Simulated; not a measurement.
## Geometry relaxation, with input and output: BF$_{3}$

The run: geometry relaxation of BF$_{3}$. Method and program: RKS PBE0-D4/def2-TZVP.

Figures and captions count atoms from 1; the log counts them from 0 in places.

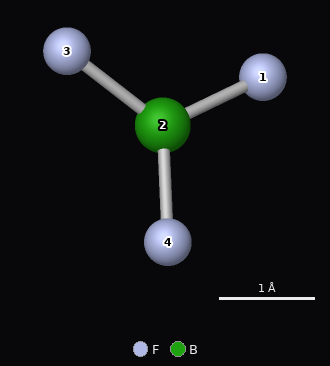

Figure 1. The input geometry (ball-and-stick view, seen at a tilt; atoms are numbered from 1 in the order of the input).

## The input
```yaml
crystal:
  periodic: [false, false, false]
  atoms:
    - {symbol: F, position_ang: [1.129536, -0.581562, 1.481413]}
    - {symbol: B, position_ang: [-0.039871, -0.024718, 1.241523]}
    - {symbol: F, position_ang: [-0.218023, 1.258366, 1.479889]}
    - {symbol: F, position_ang: [-1.084653, -0.790337, 0.990067]}
basis:
  gaussian: {orbitals: def2-TZVP}
hamiltonian: {xc: pbe0, dispersion: d4}
relax: {f_tol: 0.005, max_steps: 200}
```

Run on 4 threads of Arm Neoverse V1, 23 GiB of memory available, shared host.

Launch command:
```bash
dft run in.yaml --threads 4 --pin off --events-out ev --progress --plain --max-ram 9574MiB
```

## What the program printed
```
Functional definition: PBE0
  name "PBE0"
  cite "Adamo & Barone, J. Chem. Phys. 110, 6158 (1999) doi:10.1063/1.478522"
  cite "Perdew, Burke & Ernzerhof, Phys. Rev. Lett. 77, 3865 (1996) doi:10.1103/PhysRevLett.77.3865"
  parent pbe
  parameter a = 0.25
  parameter kappa = 0.804
  parameter beta = 0.06672455060314922
  exchange = (1 - a)*pbe_x(kappa = kappa, mu = beta*pi^2/3) + a*exact_x
  correlation = pbe_c(beta = beta)
637 factors; their error is unknown
mean field evaluation 1: about -8824.4677 eV, gradient 4.5e1 eV
mean field evaluation 2: about -8822.3466 eV, gradient 6.1e1 eV
mean field evaluation 4: about -8827.0023 eV, gradient 4.2e-1 eV
mean field evaluation 8: about -8827.0402 eV, gradient 1.1e-2 eV
mean field -8827.04016582 eV, -324.3877429111 hartree, gradient 1.1e-5 eV, S^2 0.000000; 0 other end points of the search recorded, 0 dependent functions left out
the calculation of the forces begins
reference -8827.04018903 eV, -324.3877437641 hartree; 16, 16 occupied and 108, 108 virtual orbitals, 637 factors
relax step   1: F+E_penalty+E_count = -8827.07312299 eV  Δ(F+E_penalty+E_count) = +0.000e0 eV  max|allowed force component| = 1.218e0 eV/Å  Δτ_max = 0.0000 Å  (23 SCF iters, accepted)
these checks for a lower state are left out or cut short: starts, cluster_reference, orbital_swaps, neighbouring_geometries, increment
637 factors; their error is unknown
mean field evaluation 16: about -8826.7531 eV, gradient 9.1e-1 eV
mean field -8826.79310517 eV, -324.3786635997 hartree, gradient 1.3e-5 eV, S^2 0.000000; 0 other end points of the search recorded, 0 dependent functions left out
the calculation of the forces begins
reference -8826.79312827 eV, -324.3786644486 hartree; 16, 16 occupied and 108, 108 virtual orbitals, 637 factors
relax step   2: F+E_penalty+E_count = -8826.82602983 eV  Δ(F+E_penalty+E_count) = +2.471e-1 eV  max|allowed force component| = 3.075e0 eV/Å  Δτ_max = 0.1952 Å  (31 SCF iters, rejected (line search))
these checks for a lower state are left out or cut short: starts, cluster_reference, orbital_swaps, neighbouring_geometries, increment
637 factors; their error is unknown
mean field -8827.09239755 eV, -324.3896623918 hartree, gradient 1.6e-5 eV, S^2 0.000000; 0 other end points of the search recorded, 0 dependent functions left out
the calculation of the forces begins
reference -8827.09242081 eV, -324.3896632465 hartree; 16, 16 occupied and 108, 108 virtual orbitals, 637 factors
relax step   3: F+E_penalty+E_count = -8827.12536838 eV  Δ(F+E_penalty+E_count) = -5.225e-2 eV  max|allowed force component| = 1.346e-2 eV/Å  Δτ_max = 0.0593 Å  (26 SCF iters, accepted)
these checks for a lower state are left out or cut short: starts, cluster_reference, orbital_swaps, neighbouring_geometries, increment
637 factors; their error is unknown
mean field evaluation 32: about -8827.0924 eV, gradient 1.2e-5 eV
mean field -8827.09240236 eV, -324.3896625686 hartree, gradient 8.7e-5 eV, S^2 0.000000; 0 other end points of the search recorded, 0 dependent functions left out
the calculation of the forces begins
reference -8827.09242562 eV, -324.3896634233 hartree; 16, 16 occupied and 108, 108 virtual orbitals, 637 factors
relax step   4: F+E_penalty+E_count = -8827.12537436 eV  Δ(F+E_penalty+E_count) = -5.974e-6 eV  max|allowed force component| = 6.320e-3 eV/Å  Δτ_max = 0.0007 Å  (18 SCF iters, accepted)
these checks for a lower state are left out or cut short: starts, cluster_reference, orbital_swaps, neighbouring_geometries, increment
637 factors; their error is unknown
mean field -8827.09240402 eV, -324.3896626298 hartree, gradient 3.3e-5 eV, S^2 0.000000; 0 other end points of the search recorded, 0 dependent functions left out
the calculation of the forces begins
reference -8827.09242728 eV, -324.3896634845 hartree; 16, 16 occupied and 108, 108 virtual orbitals, 637 factors
relax step   5: F+E_penalty+E_count = -8827.12537569 eV  Δ(F+E_penalty+E_count) = -1.329e-6 eV  max|allowed force component| = 9.834e-5 eV/Å  Δτ_max = 0.0002 Å  (17 SCF iters, accepted)
```

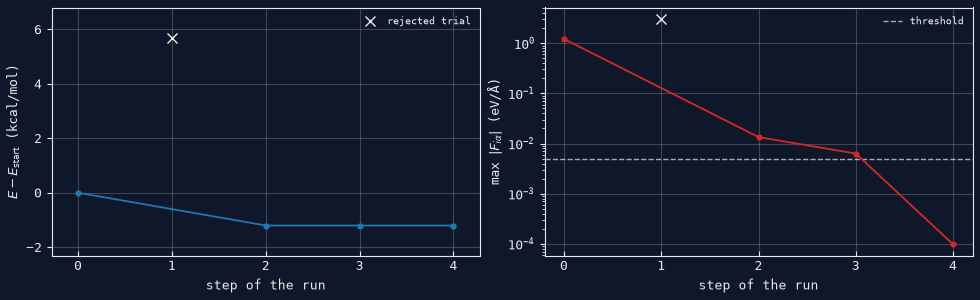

Figure 2. Progress of the relaxation, step by step (the first geometry is step 0 here and step 1 in the log).

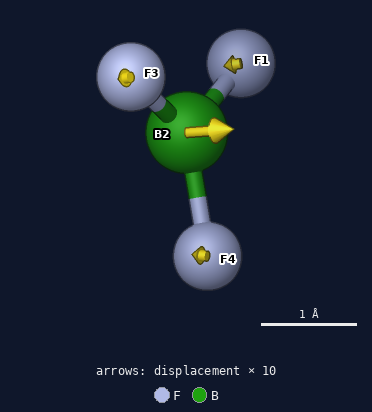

Figure 3. The starting structure with the displacements as yellow arrows, magnified 10 times (ball-and-stick view, seen at a tilt). The two geometries are laid on each other by the best rigid fit. B2 moves most after the best rigid fit: 0.059 Å. By element the largest moves are B 0.059 Å, F 0.020 Å. Among the contacts that change: B2–F3 1.317 → 1.311 Å. The energy falls by 1.20 kcal/mol in 4 geometry steps. The largest force component goes from 1.2 to under 0.0001 eV/Å. The line search rejected the trial step at point 1 (counted from 0) and went back. (Atoms are counted from 1 in the order of the input.)

```
637 factors; their error is unknown
mean field -8827.09240402 eV, -324.3896626298 hartree, gradient 3.3e-5 eV, S^2 0.000000; 1 other end points of the search recorded, 0 dependent functions left out
the calculation of the forces begins
reference -8827.09242728 eV, -324.3896634845 hartree; 16, 16 occupied and 108, 108 virtual orbitals, 637 factors
Total energy: -8827.12539894 eV, -324.3908751707 hartree
Atom 0 at     1.129916    -0.575328     1.462037 Å, force    -0.000018    -0.000016    -0.000006 eV/Å
Atom 1 at    -0.053253    -0.034564     1.298223 Å, force     0.000098     0.000077     0.000030 eV/Å
Atom 2 at    -0.212006     1.256799     1.460492 Å, force    -0.000020    -0.000015    -0.000006 eV/Å
Atom 3 at    -1.077668    -0.785157     0.972140 Å, force    -0.000061    -0.000046    -0.000019 eV/Å
Dipole moment:    -0.000001    -0.000004    -0.000001 e Å
```

## Trajectory as extended XYZ (Å, eV, eV/Å), 5 frames, from step=1 to step=5
```
4
Properties=species:S:1:pos:R:3:forces:R:3 step=1 energy=-8827.07312
F     1.1295   -0.5816    1.4814   -0.1659   0.2061  -0.4449
B    -0.0399   -0.0247    1.2415   -0.3472  -0.2590   1.2178
F    -0.2180    1.2584    1.4799    0.1453  -0.2176  -0.4441
F    -1.0847   -0.7903    0.9901    0.3678   0.2705  -0.3288
4
Properties=species:S:1:pos:R:3:forces:R:3 step=2 energy=-8826.82603 accepted=F
F     1.1518   -0.5756    1.4197   -1.1709   0.3028   0.8890
B    -0.0797   -0.0538    1.4304    0.5912   0.4276  -3.0755
F    -0.2056    1.2777    1.4181   -0.0660  -1.2054   0.8902
F    -1.0795   -0.7866    0.9248    0.6457   0.4749   1.2963
4
Properties=species:S:1:pos:R:3:forces:R:3 step=3 energy=-8827.12537
F     1.1302   -0.5752    1.4621   -0.0130   0.0016  -0.0011
B    -0.0534   -0.0347    1.2984    0.0019   0.0014  -0.0034
F    -0.2118    1.2570    1.4605   -0.0023  -0.0127  -0.0010
F    -1.0780   -0.7854    0.9720    0.0135   0.0097   0.0056
4
Properties=species:S:1:pos:R:3:forces:R:3 step=4 energy=-8827.12537
F     1.1298   -0.5754    1.4620    0.0050  -0.0001   0.0010
B    -0.0532   -0.0345    1.2982    0.0000   0.0000   0.0001
F    -0.2121    1.2567    1.4605    0.0013   0.0047   0.0009
F    -1.0775   -0.7850    0.9722   -0.0063  -0.0045  -0.0020
4
Properties=species:S:1:pos:R:3:forces:R:3 step=5 energy=-8827.12538
F     1.1299   -0.5753    1.4620    0.0000   0.0000   0.0000
B    -0.0533   -0.0346    1.2982    0.0001   0.0001   0.0000
F    -0.2120    1.2568    1.4605    0.0000   0.0000   0.0000
F    -1.0777   -0.7852    0.9721   -0.0001   0.0000   0.0000
```

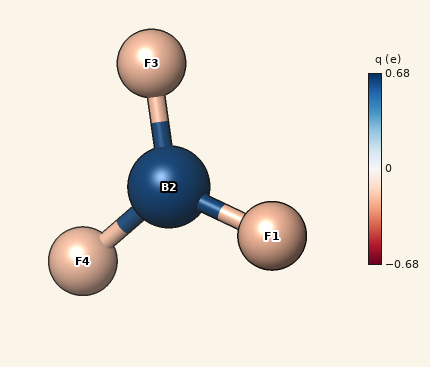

Figure 4. Mulliken charges, as the colour of each atom (ball-and-stick view, seen at an oblique angle; atoms are numbered from 1 in the order of the input; Mulliken charges depend strongly on the basis). By element: F −0.22 and B +0.65 e.

## Summary

- outcome: converged
- total energy: −8827.1254 eV
- mean-field energy: −8827.0924 eV
- dispersion energy: −0.0330 eV
- SCF solution under orbital rotations: stable
- largest force (length of the vector) at the end: under 0.001 eV/Å
- dipole moment: 0.00 D
- wall time: 3.5 s (CPU time 12 s)
- peak memory: 0.48 GiB
